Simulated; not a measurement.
# Single-point calculation, with input and output: MnIr (part 1 of 3)

MnIr (P4/mmm, 2 atoms in the cell), computed with DFT PBE, scalar-relativistic, plane waves, PAW.

The structure derives from an entry of the Crystallography Open Database. It belongs to a series of runs on one base structure; here: flat spin spiral, q = 0.25 X. Figures and captions count atoms from 1; the log counts them from 0 in places.

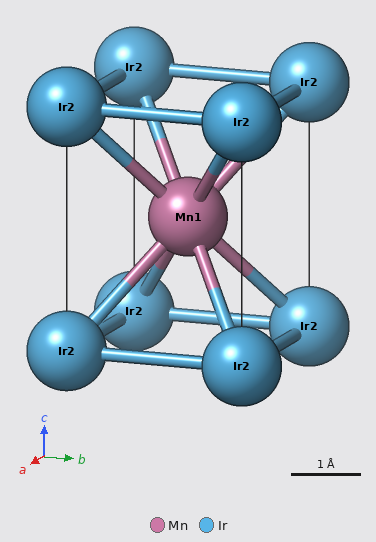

*The structure (ball-and-stick view of the cell of the calculation, seen slightly off an axis; atoms are numbered from 1 in the order of the input). An atom can appear more than once, as a periodic image.*

### Key numbers

| quantity | value |
| --- | --- |
| outcome | converged |
| space group (tolerance 0.01 Å) | P4/mmm (123) |
| electrons treated | 32 |
| free energy | −15834.4096 eV |
| Fermi energy | 21.275 eV |
| gap on the k-point mesh | none (metallic) |
| net moment of the cell | 2.67 μB |
| integrated absolute moment | 3.03 μB |
| largest force (length of the vector) | under 0.001 eV/Å |
| hardware | 4 threads of Arm Neoverse V2, 24 GiB of memory available, shared host |
| wall time | 4.2 min (CPU time 17 min) |
| peak memory | 2 GiB |

### Remarks

Warnings of the run: the state was not tested for a lower one.

### The input
```yaml
crystal:
  lattice:
    - [2.7258980836, 0.0, 0.0]
    - [0.0, 2.7258980836, 0.0]
    - [0.0, 0.0, 3.6430019273]
  atoms:
    - { symbol: Mn, position: [0.5, 0.5, 0.5], spin: 2.0, spin_axis: [1.0, 0.0, 0.0] }
    - { symbol: Ir, position: [0.0, 0.0, 0.0] }
basis:
  ecutwfc: 420
  ecutrho_ratio: 4
kpoints:
  mp_grid: { grid: [12, 12, 10] }
hamiltonian:
  xc: pbe
scf:
  occupations: { method: gaussian, width: 0.05 }
output:
  forces: true
  stress: false
  eigenvalues: true
  populations: true
magnetization:
  noncollinear: true
  spin_orbit: false
  spin_spiral: { q: [0.0, 0.125, 0.0] }
```

Run as:
```bash
dft run input.yaml --threads 4 --pin off --max-ram 9216MiB --backend cpu --events-out ev --progress --plain --runs-dir out
```

### The program's output
```
Engine: dft, aarch64-unknown-linux-gnu
Pseudopotentials: kind: paw
Pseudopotential: Mn, paw, valence charge 15, recommended cutoff 420 eV (normal), Mn.paw
Pseudopotential: Ir, paw, valence charge 17, recommended cutoff 420 eV (normal), Ir.paw
Functional definition: PBE
  parameter kappa = 0.804
  parameter beta = 0.06672455060314922
  exchange = pbe_x(kappa = kappa, mu = beta*pi^2/3)
  correlation = pbe_c(beta = beta)
Crystal: 2 atoms, lattice volume = 27.069 Å³
Basis set: ecut = 420 eV, 537 PW (Γ), exchange–correlation on 48×48×54 points (8 copies of the dense FFT grid, shifted against one another)
Bands: 40, of which v1, the nominal top of the filled ones, is band 32 counted from 1 (31 counted from 0)
Symmetry: 4 space group operations
k-points: 294 of 1440
Spin spiral: q = (0, 0.125, 0) of the reciprocal vectors; moments are told in the frame that turns with it, a site's in that at the site
Non-local potential: Mn, projectors of the file, l = 0: 3, l = 1: 2, l = 2: 3, l = 3: 1
Non-local potential: Ir, projectors of the file, l = 0: 3, l = 1: 2, l = 2: 2, l = 3: 1
PAW form: soft (Blöchl's): semilocal exchange-correlation on the pseudo side does not see the compensation charge
PAW one-centre angular grid: Mn, 590 points (default); XC on 64 Gauss nodes
PAW one-centre angular grid: Ir, 590 points (default); XC on 64 Gauss nodes
Initial density: superposition of atomic densities (chi_scale 0.1, normalization cell)
Starting moments: Σ|m| = 2 μB on 1 of 2 sites
Initial wavefunctions: pseudopotential atomic-orbital guess
Functional: x = pbe(κ = 0.804, μ = 0.2195149727645171), c = pbe(β = 0.06672455060314922)
```
